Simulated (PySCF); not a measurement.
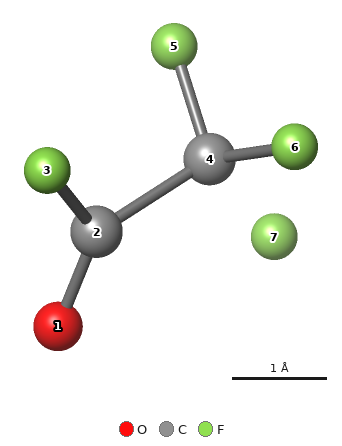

The input geometry (ball-and-stick view, seen at a tilt; atoms are numbered from 1 in the order of the input). Sticks are drawn by distance; a stretched bond gets none, so the picture shows separate pieces. Bond lengths as drawn: C–C 1.54 Å, C–F 1.33 Å and C–O 1.17 Å.

## Single-point calculation, with input and output: C2F4O

System: C2F4O.
Method: B3LYP/6-31G*, RKS (PySCF 2.14.0).

A bond length was changed on purpose from its optimised value.

### The input (job.py)
```python
from pyscf import gto, dft

molecule = gto.M(
    atom=[
    ('O', (0.697396, -1.519693, 0.795152)),
    ('C', (-0.274804, -0.921633, 0.529162)),
    ('F', (-1.500624, -1.324533, 0.833872)),
    ('C', (-0.345634, 0.428327, -0.212428)),
    ('F', (-1.061664, 0.294747, -1.324728)),
    ('F', (-0.928114, 1.338057, 0.562842)),
    ('F', (1.230750, 0.963590, -0.619810)),
],
    spin=0,
    verbose=4,
    basis='6-31g*',
    max_memory=1860,
)

mf = dft.RKS(molecule)
mf.xc = 'b3lyp'
mf.conv_tol = 1e-10
mf.grids.level = 5
mf.kernel()
if not mf.converged:
    mf = mf.newton().run(mf.mo_coeff, mf.mo_occ)

energy = mf.e_tot
print('E(%s) = %.9f' % ('B3LYP', energy))
```

Run on 1 thread of Arm Neoverse V2, 112 GiB of memory available, shared host.

Launch command:
```bash
OMP_NUM_THREADS=1 python job.py
```

### The program's output
```
PySCF version 2.14.0

[INPUT] num. atoms = 7
[INPUT] num. electrons = 56
[INPUT] charge = 0
[INPUT] spin (= nelec alpha-beta = 2S) = 0
[INPUT] symmetry False subgroup None
[INPUT] Mole.unit = angstrom
[INPUT] Symbol           X                Y                Z      unit          X                Y                Z       unit  Magmom
[INPUT]  1 O      0.697396000000  -1.519693000000   0.795152000000 AA    1.317887440367  -2.871803563419   1.502619507400 Bohr   0.0
[INPUT]  2 C     -0.274804000000  -0.921633000000   0.529162000000 AA   -0.519304297935  -1.741633957361   0.999971255527 Bohr   0.0
[INPUT]  3 F     -1.500624000000  -1.324533000000   0.833872000000 AA   -2.835768375949  -2.503004612949   1.575789702943 Bohr   0.0
[INPUT]  4 C     -0.345634000000   0.428327000000  -0.212428000000 AA   -0.653153599338   0.809420721757  -0.401430741189 Bohr   0.0
[INPUT]  5 F     -1.061664000000   0.294747000000  -1.324728000000 AA   -2.006254196310   0.556991106037  -2.503373109543 Bohr   0.0
[INPUT]  6 F     -0.928114000000   1.338057000000   0.562842000000 AA   -1.753881272375   2.528561269057   1.063617231402 Bohr   0.0
[INPUT]  7 F      1.230750000000   0.963590000000  -0.619810000000 AA    2.325780427808   1.820921196370  -1.171271149267 Bohr   0.0

nuclear repulsion = 323.089074201952
number of shells = 42
number of NR pGTOs = 189
number of NR cGTOs = 98
basis = 6-31g*
ecp = {}

******** <class 'pyscf.dft.rks.RKS'> ********
method = RKS
initial guess = minao
damping factor = 0
level_shift factor = 0
DIIS = <class 'pyscf.scf.diis.CDIIS'>
diis_start_cycle = 1
diis_space = 8
diis_damp = 0
SCF conv_tol = 1e-10
SCF conv_tol_grad = None
SCF max_cycles = 50
direct_scf = True
direct_scf_tol = 1e-13
XC library pyscf.dft.libxc version 7.0.0
    S. Lehtola, C. Steigemann, M. J.T. Oliveira, and M. A.L. Marques.,  SoftwareX 7, 1–5 (2018)
XC functionals = b3lyp
    P. J. Stephens, F. J. Devlin, C. F. Chabalowski, and M. J. Frisch.,  J. Phys. Chem. 98, 11623 (1994)
radial grids:
    Treutler-Ahlrichs [JCP 102, 346 (1995); DOI:10.1063/1.469408] (M4) radial grids

becke partition: Becke, JCP 88, 2547 (1988); DOI:10.1063/1.454033
pruning grids: <function nwchem_prune>
grids dens level: 5
symmetrized grids: False
atomic radii adjust function: <function treutler_atomic_radii_adjust>
small_rho_cutoff = 0
Set gradient conv threshold to 1e-05
Initial guess from minao.
tot grids = 304448
init E= -551.559867331564
  HOMO = -0.376614003389388  LUMO = -0.0818897131479019  gap/eV = 8.01986
cycle= 1 E= -550.304216367314  delta_E= 1.26  |g|= 1.47  |ddm|= 2.79
  HOMO = -0.217352816205325  LUMO = -0.0899706170251369  gap/eV = 3.46625
cycle= 2 E= -547.962201985299  delta_E= 2.34  |g|= 3.87  |ddm|= 3.67
  HOMO = -0.341828500406787  LUMO = -0.0755813732541064  gap/eV = 7.24495
cycle= 3 E= -550.686071206655  delta_E= -2.72  |g|= 0.485  |ddm|= 2.96
  HOMO = -0.342921731598203  LUMO = -0.0727630559937023  gap/eV = 7.35139
cycle= 4 E= -550.709072330696  delta_E= -0.023  |g|= 0.316  |ddm|= 0.505
  HOMO = -0.35475327567165  LUMO = -0.0763836585976847  gap/eV = 7.57482
cycle= 5 E= -550.725676438856  delta_E= -0.0166  |g|= 0.0383  |ddm|= 0.193
  HOMO = -0.352652177834732  LUMO = -0.0720161075880887  gap/eV = 7.63650
cycle= 6 E= -550.725989429594  delta_E= -0.000313  |g|= 0.0112  |ddm|= 0.0285
  HOMO = -0.352369119498377  LUMO = -0.071679693800387  gap/eV = 7.63795
cycle= 7 E= -550.726008092922  delta_E= -1.87e-05  |g|= 0.00513  |ddm|= 0.0096
  HOMO = -0.352928874097937  LUMO = -0.071912785677442  gap/eV = 7.64684
cycle= 8 E= -550.72601276779  delta_E= -4.67e-06  |g|= 0.000918  |ddm|= 0.00376
  HOMO = -0.35290408341509  LUMO = -0.0719247464492887  gap/eV = 7.64584
cycle= 9 E= -550.726012928584  delta_E= -1.61e-07  |g|= 0.000241  |ddm|= 0.000807
  HOMO = -0.352877797186826  LUMO = -0.0718981911188892  gap/eV = 7.64584
cycle= 10 E= -550.726012939015  delta_E= -1.04e-08  |g|= 5.78e-05  |ddm|= 0.000188
  HOMO = -0.352879509184422  LUMO = -0.0718977039680073  gap/eV = 7.64590
cycle= 11 E= -550.726012939494  delta_E= -4.79e-10  |g|= 2.32e-05  |ddm|= 4.31e-05
  HOMO = -0.352881423118732  LUMO = -0.0718997872737379  gap/eV = 7.64590
cycle= 12 E= -550.726012939591  delta_E= -9.71e-11  |g|= 5.44e-06  |ddm|= 1.68e-05
  HOMO = -0.352881923141132  LUMO = -0.0718992701360905  gap/eV = 7.64593
```

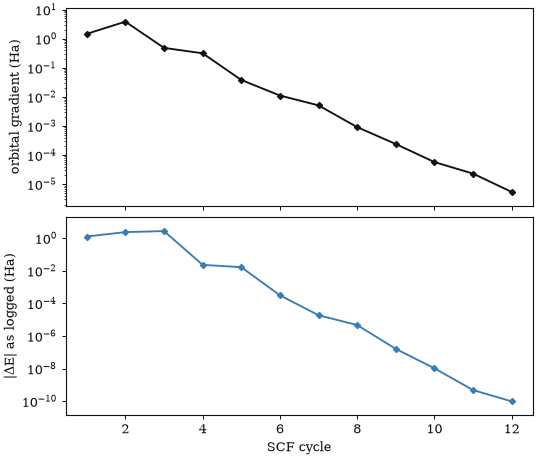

Convergence of the self-consistent field: orbital gradient and size of the energy change against the SCF cycle. The residual comes down, with one marked jump up, by a factor of about 2.5, at step 2.

```
Extra cycle  E= -550.726012939575  delta_E= 1.59e-11  |g|= 1.16e-05  |ddm|= 1.22e-05
converged SCF energy = -550.726012939575
E(B3LYP) = -550.726012940
```

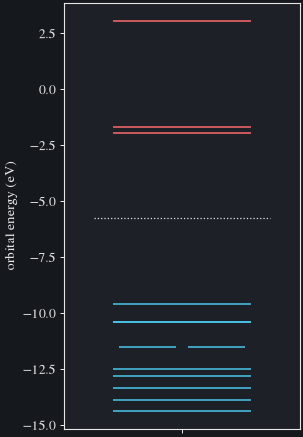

Orbital energies near the frontier; the dotted line parts filled from empty levels, and levels within 0.02 eV of each other stand side by side. Highest filled −9.60 eV, lowest empty −1.96 eV, 7.64 eV apart.

### Key numbers

- outcome: converged
- total energy: −550.726013 hartree
- basis functions: 98
- HOMO: −9.60 eV
- LUMO: −1.96 eV
- dipole moment: 2.04 D
- wall time: 29 s
- peak memory: 0.51 GiB
